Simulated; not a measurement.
# Run report: CoO, single-point calculation

CoO (2 atoms in the cell), computed with DFT PBE+U, scalar-relativistic, plane waves, PAW, Ueff = 3.32 eV on Co d, spin-polarised.

The structure derives from an entry of the Crystallography Open Database. It belongs to a series of runs on one base structure; here: the database's cell and atoms. Figures and captions count atoms from 1; the log counts them from 0 in places.

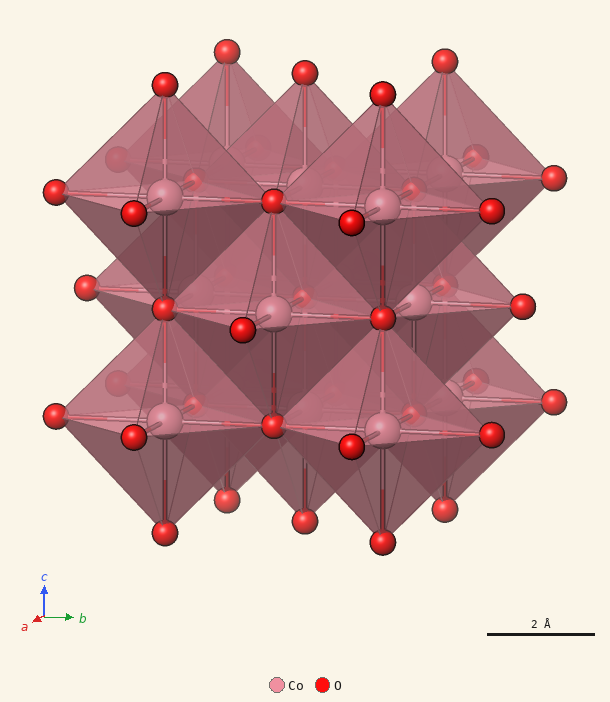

*The structure (polyhedral view of the cell 4 times as large as that of the calculation, set on its symmetry axes, seen slightly off an axis; polyhedra are completed across the faces of the cell).*

Results in brief

```json
{"quantity": "outcome", "value": "converged"}
{"quantity": "space group (tolerance 0.01 Å)", "value": "Fm-3m (225)"}
{"quantity": "electrons treated", "value": "23"}
{"quantity": "free energy", "value": "−5691.3940 eV"}
{"quantity": "Fermi energy", "value": "14.091 eV"}
{"quantity": "gap on the k-point mesh", "value": "1.26 eV"}
{"quantity": "net moment of the cell", "value": "3.00 μB"}
{"quantity": "integrated absolute moment", "value": "3.01 μB"}
{"quantity": "pressure", "value": "8.20 GPa"}
{"quantity": "largest force (length of the vector)", "value": "under 0.001 eV/Å"}
{"quantity": "hardware", "value": "1 thread of Arm Neoverse V1, 24 GiB of memory available, shared host"}
{"quantity": "wall time", "value": "2.3 min"}
{"quantity": "peak memory", "value": "1.1 GiB"}
```

Remarks

The electronic state found may not be the lowest one. Notes on the run: the search outside the symmetry group is no proof of a minimum. The cell is under a pressure of 8.2 GPa at this level, so it is not at its equilibrium volume.

The input
```yaml
crystal:
  lattice:
    - [0.0, 2.1315, 2.1315]
    - [2.1315, 0.0, 2.1315]
    - [2.1315, 2.1315, 0.0]
  atoms:
    - { symbol: Co, position: [0.0, 0.0, 0.0], spin: 2.79 }
    - { symbol: O, position: [0.5, 0.5, 0.5], spin: 0.28 }
basis:
  ecutwfc: 420
kpoints:
  mp_grid: { grid: [16, 16, 16] }
hamiltonian:
  xc: pbe
  hubbard: { sites: [{ species: Co, l: d, u_eff: 3.32 }] }
scf:
  occupations: { method: gaussian, width: 0.1 }
output:
  forces: true
  stress: true
  eigenvalues: true
  populations: true
magnetization:
  spin_polarized: true
```

Command:
```bash
dft run input.yaml --threads 1 --pin off --max-ram 2560MiB --backend cpu --events-out ev --progress --plain --runs-dir out
```

Output
```
Co: projections on atomic orbitals take those of the free atom [Ne] 3s2 3p6 3d7 4s2, of charge +0.00 (hamiltonian.pseudopotentials.projection_atoms); the dataset's partial waves leave at most 1.4e-6 of an orbital's norm unspanned inside its sphere
O: projections on atomic orbitals take those of the free atom [He] 2s2 2p4, of charge +0.00 (hamiltonian.pseudopotentials.projection_atoms); the dataset's partial waves leave at most 1.9e-8 of an orbital's norm unspanned inside its sphere
Engine: dft, aarch64-unknown-linux-gnu
Pseudopotentials: kind: paw
Pseudopotential: Co, paw, valence charge 17, recommended cutoff 420 eV (normal), Co.paw
Pseudopotential: O, paw, valence charge 6, recommended cutoff 420 eV (normal), O.paw
Functional definition: PBE
  parameter kappa = 0.804
  parameter beta = 0.06672455060314922
  exchange = pbe_x(kappa = kappa, mu = beta*pi^2/3)
  correlation = pbe_c(beta = beta)
Crystal: 2 atoms, lattice volume = 19.368 Å³
Basis set: ecut = 420 eV, 339 PW (Γ), exchange–correlation on 48×48×48 points (8 copies of the dense FFT grid, shifted against one another)
Bands: 18, of which v1, the nominal top of the filled ones, is band 12 counted from 1 (11 counted from 0)
Symmetry: 48 space group operations
Space group: Fm-3m (ITA 225), of the structure as read, at distance tolerance 2.7e-5 Å
Magnetic group: BNS 225.116 (UNI 1618), of the structure as read, at distance tolerance 2.7e-5 Å
k-points: 145 of 4096
Non-local potential: Co, projectors of the file, l = 0: 3, l = 1: 2, l = 2: 3, l = 3: 1
Non-local potential: O, projectors of the file, l = 0: 2, l = 1: 2, l = 2: 1
PAW form: soft (Blöchl's): semilocal exchange-correlation on the pseudo side does not see the compensation charge
PAW one-centre angular grid: Co, 590 points (default); XC on 64 Gauss nodes
PAW one-centre angular grid: O, 110 points (default); XC on 64 Gauss nodes
Initial density: superposition of atomic densities (chi_scale 0.1, normalization cell, long waves kept (reshape's long-wave potential 0.00 eV rms))
Starting moments: Σ|m| = 3.07 μB on 2 of 2 sites
Initial wavefunctions: pseudopotential atomic-orbital guess
Functional: x = pbe(κ = 0.804, μ = 0.2195149727645171), c = pbe(β = 0.06672455060314922)
SCF iter   1: F=—  HF=-5692.113699 eV  |F-HF|=—  |Δ(HF+E_count)|=         —  Δρ=3.38e-1 (↑1.19e-1 ↓3.38e-1)  dr2=2.98e1  dr2_m=2.98e0  M=1.684 μB ∫|m|=1.684 μB  β_m=0.30  ethr=3.10e-3  ⟨swp⟩=5.3  Hψ=21806  notcnv=0
preconditioner: auto → none  [metal: Δε(μ)=0.004 eV  Ē_g=16.328 eV  σ=0.100 eV  W_gap=0.02  n_scr=8 (ndim 8)  ℏωp=32.7 eV  f_vac=0.000  D(μ)=4.02/eV (n_scr^D=64)  sad-step TF]
SCF iter   2: F=—  HF=-5690.175632 eV  |F-HF|=—  |Δ(HF+E_count)|=    1.94e0  Δρ=1.28e-1 (↑5.46e-2 ↓1.28e-1)  dr2=1.73e0  dr2_m=8.85e-1  M=3.000 μB ∫|m|=3.002 μB  β_m=0.30  ethr=3.10e-3  ⟨swp⟩=3.0  Hψ=13787  notcnv=0  defer=349
SCF iter   3: F=—  HF=-5690.159905 eV  |F-HF|=—  |Δ(HF+E_count)|=   1.57e-2  Δρ=7.79e-2 (↑3.48e-2 ↓7.79e-2)  dr2=3.67e-1  dr2_m=4.28e-1  M=3.000 μB ∫|m|=3.003 μB  β_m=1.00  ethr=3.10e-3  ⟨swp⟩=2.0  Hψ=10112  notcnv=0  defer=346
SCF iter   4: F=—  HF=-5690.242110 eV  |F-HF|=—  |Δ(HF+E_count)|=   8.22e-2  Δρ=1.20e-2 (↑8.56e-3 ↓1.20e-2)  dr2=1.79e-2  dr2_m=1.97e-3  M=2.986 μB ∫|m|=2.995 μB  β_m=0.30  ethr=1.60e-3  ⟨swp⟩=2.5  Hψ=11570  notcnv=0  defer=350
SCF iter   5: F=—  HF=-5690.416100 eV  |F-HF|=—  |Δ(HF+E_count)|=   1.74e-1  Δρ=1.35e-2 (↑5.75e-3 ↓1.35e-2)  dr2=4.81e-2  dr2_m=4.32e-3  M=3.000 μB ∫|m|=3.013 μB  β_m=0.30  ethr=7.77e-5  ⟨swp⟩=2.0  Hψ=10437  notcnv=0  defer=366
SCF iter   6: F=—  HF=-5690.492261 eV  |F-HF|=—  |Δ(HF+E_count)|=   7.62e-2  Δρ=8.39e-3 (↑2.94e-3 ↓8.39e-3)  dr2=1.84e-2  dr2_m=2.26e-3  M=2.998 μB ∫|m|=3.012 μB  β_m=0.30  ethr=7.77e-5  ⟨swp⟩=1.9  Hψ=8235  notcnv=0  defer=366
SCF iter   7: F=—  HF=-5690.530554 eV  |F-HF|=—  |Δ(HF+E_count)|=   3.83e-2  Δρ=2.22e-3 (↑9.38e-4 ↓2.22e-3)  dr2=2.61e-4  dr2_m=4.08e-4  M=2.986 μB ∫|m|=3.000 μB  β_m=0.30  ethr=7.77e-5  ⟨swp⟩=1.4  Hψ=6299  notcnv=0  defer=366
Mixer restart at iter 7: flushing history
spin-set hold released at iteration 7 (site moments contracting): the magnetisation degrees of freedom join the quasi-Newton model from the next iteration; the mixer history was flushed
SCF iter   8: F=—  HF=-5690.552083 eV  |F-HF|=—  |Δ(HF+E_count)|=   2.15e-2  Δρ=1.75e-3 (↑7.92e-4 ↓1.75e-3)  dr2=1.21e-4  dr2_m=1.98e-4  M=2.976 μB ∫|m|=2.991 μB  β_m=0.65  ethr=1.13e-6  ⟨swp⟩=2.0  Hψ=8496  notcnv=0  defer=353
SCF iter   9: F=—  HF=-5690.580613 eV  |F-HF|=—  |Δ(HF+E_count)|=   2.85e-2  Δρ=8.77e-3 (↑3.26e-3 ↓8.77e-3)  dr2=2.05e-2  dr2_m=1.61e-3  M=2.982 μB ∫|m|=2.999 μB  β_m=0.45  ethr=5.26e-7  ⟨swp⟩=3.0  Hψ=10610  notcnv=0  defer=353
SCF iter  10: F=—  HF=-5690.577748 eV  |F-HF|=—  |Δ(HF+E_count)|=   2.87e-3  Δρ=3.58e-3 (↑2.59e-3 ↓3.58e-3)  dr2=1.32e-3  dr2_m=1.32e-3  M=2.936 μB ∫|m|=2.954 μB  β_m=0.73  ethr=5.26e-7  ⟨swp⟩=2.6  Hψ=10409  notcnv=0  defer=353
SCF iter  11: F=—  HF=-5690.578432 eV  |F-HF|=—  |Δ(HF+E_count)|=   6.84e-4  Δρ=4.82e-3 (↑2.27e-3 ↓4.82e-3)  dr2=3.23e-3  dr2_m=1.50e-3  M=2.914 μB ∫|m|=2.931 μB  β_m=0.81  ethr=5.26e-7  ⟨swp⟩=2.0  Hψ=8890  notcnv=0  defer=353
SCF iter  12: F=—  HF=-5690.578579 eV  |F-HF|=—  |Δ(HF+E_count)|=   1.47e-4  Δρ=2.07e-3 (↑2.07e-3 ↓1.37e-3)  dr2=1.17e-3  dr2_m=1.85e-4  M=2.890 μB ∫|m|=2.906 μB  β_m=0.65  ethr=5.26e-7  ⟨swp⟩=2.0  Hψ=8594  notcnv=0  defer=353
SCF iter  13: F=—  HF=-5690.578260 eV  |F-HF|=—  |Δ(HF+E_count)|=   3.19e-4  Δρ=3.06e-4 (↑1.87e-4 ↓3.06e-4)  dr2=7.53e-6  dr2_m=8.16e-6  M=2.893 μB ∫|m|=2.908 μB  β_m=0.76  ethr=5.26e-7  ⟨swp⟩=2.0  Hψ=8691  notcnv=0  defer=354
SCF iter  14: F=—  HF=-5690.578274 eV  |F-HF|=—  |Δ(HF+E_count)|=   1.34e-5  Δρ=7.06e-5 (↑2.84e-5 ↓7.06e-5)  dr2=5.51e-7  dr2_m=3.39e-7  M=2.899 μB ∫|m|=2.914 μB  β_m=0.88  ethr=3.27e-8  ⟨swp⟩=2.1  Hψ=7170  notcnv=0  defer=354
SCF iter  15: F=—  HF=-5690.578274 eV  |F-HF|=—  |Δ(HF+E_count)|=   2.38e-7  Δρ=2.68e-5 (↑4.39e-6 ↓2.68e-5)  dr2=1.21e-7  dr2_m=3.40e-8  M=2.899 μB ∫|m|=2.915 μB  β_m=0.94  ethr=2.39e-9  ⟨swp⟩=2.2  Hψ=7370  notcnv=0  defer=354
SCF iter  16: F=-5690.578274 eV  HF=-5690.578274 eV  |F-HF|=7.10e-10  |Δ(HF+E_count)|=   2.91e-9  Δρ=4.82e-6 (↑4.82e-6 ↓4.65e-6)  dr2=5.98e-10  dr2_m=3.78e-9  M=2.899 μB ∫|m|=2.915 μB  ethr=4.35e-10  ⟨swp⟩=8.2  Hψ=18835  notcnv=0
SCF 1 converged in 16 iterations: F = -5690.578274 eV  dr2 = 5.98e-10
  greatest PAW one-centre occupation: 1.004 electrons in one spin orbital (limit 2), on the Co atom at site 0 (counted from 0), in its partial waves of l = 1
Symmetry: 12 space group operations
k-points: 417 of 4096
Initial density: read from a saved state, or passed on in memory by an earlier SCF of this step, an earlier step, the calling program or the single point that the run made first
Starting moments: Σ|m| = 3.07 μB on 2 of 2 sites; this step starts from the density that it was given
SCF iter   1: F=—  HF=-5691.157044 eV  |F-HF|=—  |Δ(HF+E_count)|=         —  Δρ=9.21e-2 (↑7.32e-3 ↓9.21e-2)  dr2=3.66e-1  dr2_m=3.81e-1  M=3.000 μB ∫|m|=3.007 μB  ethr=4.35e-6  ⟨swp⟩=1.0  Hψ=102414  notcnv=0
preconditioner: auto → none  [insulator: Δε(μ)=1.018 eV  Ē_g=16.339 eV  σ=0.100 eV  W_gap=1.00  n_scr=8 (ndim 8)  ℏωp=32.7 eV  f_vac=0.000  D(μ)=0.00/eV (n_scr^D=0)  ε∞_Penn≈5.0]
SCF iter   2: F=—  HF=-5691.396210 eV  |F-HF|=—  |Δ(HF+E_count)|=         —  Δρ=4.78e-3 (↑4.66e-3 ↓4.78e-3)  dr2=1.16e-2  dr2_m=2.06e-4  M=3.000 μB ∫|m|=3.007 μB  ethr=4.35e-6  ⟨swp⟩=1.1  Hψ=85995  notcnv=0
SCF iter   3: F=—  HF=-5691.394006 eV  |F-HF|=—  |Δ(HF+E_count)|=   2.20e-3  Δρ=3.00e-4 (↑2.80e-4 ↓3.00e-4)  dr2=2.38e-5  dr2_m=8.33e-7  M=3.000 μB ∫|m|=3.008 μB  ethr=4.35e-6  ⟨swp⟩=1.0  Hψ=42061  notcnv=0
SCF iter   4: F=-5691.394003 eV  HF=-5691.394003 eV  |F-HF|=1.40e-8  |Δ(HF+E_count)|=   3.34e-6  Δρ=1.16e-5 (↑1.16e-5 ↓9.17e-6)  dr2=2.37e-8  dr2_m=3.81e-9  M=3.000 μB ∫|m|=3.008 μB  ethr=4.35e-10  ⟨swp⟩=2.0  Hψ=42678  notcnv=0
SCF iter   5: F=-5691.394003 eV  HF=-5691.394003 eV  |F-HF|=1.43e-8  |Δ(HF+E_count)|=  6.46e-11  Δρ=1.17e-5 (↑1.17e-5 ↓9.23e-6)  dr2=2.39e-8  dr2_m=3.84e-9  M=3.000 μB ∫|m|=3.008 μB  ethr=1.03e-10  ⟨swp⟩=1.0  Hψ=49185  notcnv=0
SCF 2 converged in 5 iterations: F = -5691.394003 eV  dr2 = 2.39e-8
iter 1 solved again at ethr=7.64e-9 eV; its pass at ethr=3.10e-3 eV (dr2=1.76e-6 eV) is discarded
SCF iter   1: F=—  HF=-5691.394003 eV  |F-HF|=—  |Δ(HF+E_count)|=         —  Δρ=1.17e-5 (↑1.17e-5 ↓9.15e-6)  dr2=2.34e-8  dr2_m=3.95e-9  M=3.000 μB ∫|m|=3.008 μB  β_m=0.30  ethr=7.64e-9  ⟨swp⟩=3.9  Hψ=109593  notcnv=0
preconditioner: auto → none  [insulator: Δε(μ)=1.256 eV  Ē_g=16.393 eV  σ=0.100 eV  W_gap=1.00  n_scr=8 (ndim 8)  ℏωp=32.7 eV  f_vac=0.000  D(μ)=0.00/eV (n_scr^D=0)  ε∞_Penn≈5.0]
SCF iter   2: F=-5691.394003 eV  HF=-5691.394003 eV  |F-HF|=6.33e-9  |Δ(HF+E_count)|=  2.81e-10  Δρ=5.94e-6 (↑4.62e-6 ↓5.94e-6)  dr2=3.19e-9  dr2_m=2.41e-9  M=3.000 μB ∫|m|=3.008 μB  ethr=1.02e-10  ⟨swp⟩=5.5  Hψ=51698  notcnv=0
SCF 3 converged in 2 iterations: F = -5691.394003 eV  dr2 = 3.19e-9
Symmetry: 4 space group operations
k-points: 1098 of 4096
Initial wavefunctions: those read from a saved state, or passed on in memory by an earlier step or the calling program
iter 1 solved again at ethr=1.39e-11 eV; its pass at ethr=4.35e-6 eV (dr2=3.20e-9 eV) is discarded
SCF iter   1: F=—  HF=-5691.394003 eV  |F-HF|=—  |Δ(HF+E_count)|=         —  Δρ=5.94e-6 (↑4.62e-6 ↓5.94e-6)  dr2=3.20e-9  dr2_m=2.41e-9  M=3.000 μB ∫|m|=3.008 μB  ethr=1.39e-11  ⟨swp⟩=1.0  Hψ=228419  notcnv=0
SCF iter   2: F=-5691.394003 eV  HF=-5691.394003 eV  |F-HF|=7.79e-9  |Δ(HF+E_count)|=   1.06e-8  Δρ=4.30e-6 (↑3.56e-6 ↓4.30e-6)  dr2=9.01e-9  dr2_m=1.30e-10  M=3.000 μB ∫|m|=3.008 μB  ethr=1.39e-11  ⟨swp⟩=1.0  Hψ=178252  notcnv=0
SCF 4 converged in 2 iterations: F = -5691.394003 eV  dr2 = 9.01e-9
SCF converged after 2 iterations
Magnetization: 3.0000 μB (13.0000 up, 10.0000 down)
Absolute magnetization: 3.0059 μB (∫|ρ↑−ρ↓|, with the PAW one-centre terms)
Spin contamination: 0.0032 ħ² per cell (⟨S²⟩ above its minimum at these occupations)
Per-site moments (μB) at R_I (Å): [(2.600694507853929, 0.87924375), (0.23102929183556184, 0.87924375)]
Free energy (F): -5691.394003 eV
Harris-Foulkes:  -5691.394003 eV  (|F-HF|=6.33e-9)
Internal energy: -5691.394003 eV  (E = F + TS)
E sigma→0 (E₀):  -5691.394003 eV
Fermi energy:    14.091461 eV
--- Per-component energies (eV) ---
  E_band       = -317.809037
  E_kinetic    = 617.290474
  E_local      = -3435.692953  (includes V_loc(G=0)·N_el)
  E_nonlocal   = 514.783277
  E_hartree    = 1409.774671
  E_xc         = -228.821823
  E_vxc        = -294.033075  (∫ρ·V_xc dr)
  E_hubbard    = 0.515930  (on-site DFT+U / exact-exchange correction)
  E_vhub       = -11.056102  (the Hubbard potential's part of the band-sum identity)
  E_paw        = -1677.181048  (= ΣΔE_a)
  E_vpaw       = -528.651882  (= ΣTr[D̂ρ^β])
  E_aug_tail   = 0.002535  (compensation charges beyond the density's cutoff)
  E_ewald      = -2892.065066
  E_smearing   = -0.000000  (= −TS)
  E_closure    = -0.000000  (closes the sum)
  Σ components = -5691.394003   (vs F -5691.394003, Δ=0.00e0)
--- Forces (eV/Å), atoms counted from 1 ---
  atom   1  Co     0.00000000    -0.00000000    -0.00000000
  atom   2  O      0.00000000     0.00000000     0.00000000
  max |Σ_I F_I| component: 1.05e-29 eV/Å
--- Stress (GPa, compression-positive) ---
        8.195116      -0.673839      -0.673839
       -0.673839       8.195116      -0.673839
       -0.673839      -0.673839       8.195116
  P = ⅓ Tr σ = 8.1951 GPa (81.951 kbar)
--- Band table (eV; the first three rows and the last of 834) ---
  k-point 0 ↑: bands = ["-83.3015", "-47.0849", "-46.2964", "-46.2964", "-6.0645", "8.0276", "8.6772", "8.6772", "9.3103", "9.3103", "11.0286", "11.0936", "11.0936", "14.7990", "30.4851", "31.5302", "31.9035", "31.9035"]
  k-point 1 ↑: bands = ["-83.3014", "-47.0853", "-46.2977", "-46.2966", "-6.0221", "8.0252", "8.5665", "8.5741", "9.2212", "9.3036", "10.8864", "11.1779", "11.2452", "15.1184", "29.5478", "31.4324", "31.7642", "32.3475"]
  k-point 2 ↑: bands = ["-83.3011", "-47.0862", "-46.3014", "-46.2972", "-5.8992", "7.9635", "8.2966", "8.3357", "8.9109", "9.3384", "10.5730", "11.5244", "11.6097", "15.8634", "28.0622", "30.9379", "31.2346", "32.7211"]
  k-point 416 ↓: bands = ["-80.0214", "-43.5829", "-43.2652", "-43.2652", "-4.3766", "6.5900", "9.7122", "9.7122", "11.7094", "11.7094", "15.8370", "17.5674", "17.5674", "19.2213", "24.1085", "27.6446", "27.6446", "35.0504"]
Occupation matrices written to [file]
--- Löwdin populations: 2 sites ---
  site symbol       q [e]    m [muB]
     0     Co     15.8035     2.6990
     1      O      7.0695     0.2958
  spilling = 0.005522 (of n_electrons = 23.000000)
```

File populations.tsv
```
# site	symbol	l	j	q_up	q_dn
# orbitals = lowdin
# n_electrons = 23.000000
# spilling = 0.005522
# projection_atom_Co: [Ne] 3s2 3p6 3d7 4s2
# projection_atom_O: [He] 2s2 2p4
0	Co	0_3S	-	0.996359	0.996531
0	Co	0_4S	-	0.265778	0.242133
0	Co	1_3P	-	2.999212	2.998798
0	Co	2_3D	-	4.989867	2.314791
1	O	0_2S	-	0.940451	0.902738
1	O	1_2P	-	2.742192	2.484136
```

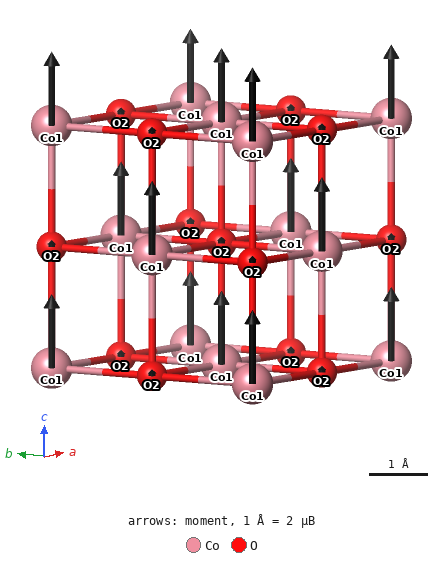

*Magnetic moments of the sites as black arrows (ball-and-stick view of the cell 4 times as large as that of the calculation, set on its symmetry axes, seen at an oblique angle; atoms are numbered from 1 in the order of the input); small moments hardly show. The run is collinear, so the axis drawn is arbitrary.*

Site moments: Co1 (2.60 μB); O2 (0.23 μB). They are counted near the atoms and needn't add up to the moment of the cell.

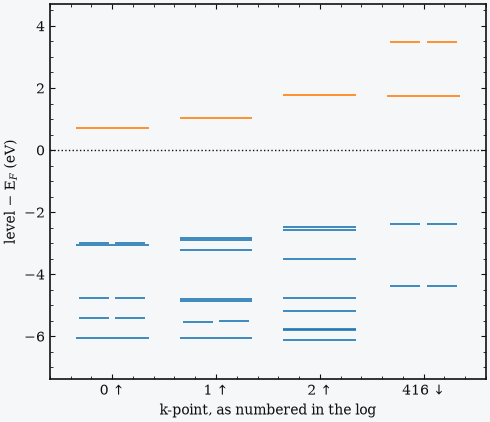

*Kohn–Sham levels near the Fermi level (dotted) at the few k-points that the log prints; levels within 0.02 eV of each other stand side by side.*

Among these points the highest filled and lowest empty levels are 3.09 eV apart; the gap on the full mesh, 1.26 eV, has an edge at a point that isn't printed.
